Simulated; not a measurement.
# SrBi₂O₄ monolayer: filled and empty states in two spectra

SrBi₂O₄ monolayer; a = 4.225 Å and b = 5.620 Å in the plane. Calculated with the LDA functional (a plane-wave cutoff of 420 eV and 6 × 6 × 1 k-points). Each shell's density of states is weighted with its atomic cross section and its angular factor (linearly polarised light, analyser at 0°) and broadened (Gaussian of 0.45 eV, Lorentzian of 0.05 eV growing by 0.08 eV per eV of depth). Atoms further below the surface count less. The inverse spectrum is the broadened density of empty states without matrix elements.

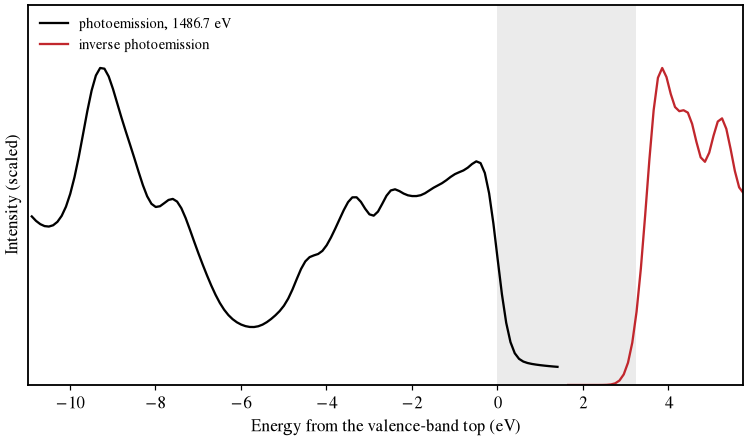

The levels leave a gap of 3.2 eV (shaded). Read at a tenth of each curve's maximum in the plot, the two spectra stand 2.7 eV apart: the photoemission edge reaches 0.4 eV into the gap, where the tails of deeper lines add a background and broadening carries the inverse edge 0.1 eV into the gap. By the density of states the highest filled states are mostly O 2p (87 %). Weighted with their cross sections, the filled states in the plot are a mix of Bi 6s (37 %), Bi 6p (23 %) and O 2s (17 %).

LDA as a rule gives too small a gap. Spin–orbit coupling is left out. It splits the 6p states of Bi by over 1 eV, which narrows such gaps, often by several tenths of an eV. The Bi 5d level splits in two as well.

Run time: 22 s on 8 threads of Arm Neoverse V1, shared host (SCF, states at listed k-points and DOS, LDA, SrBi2O4, 14 atoms, k-mesh 6×6×1, cutoff 420 eV).
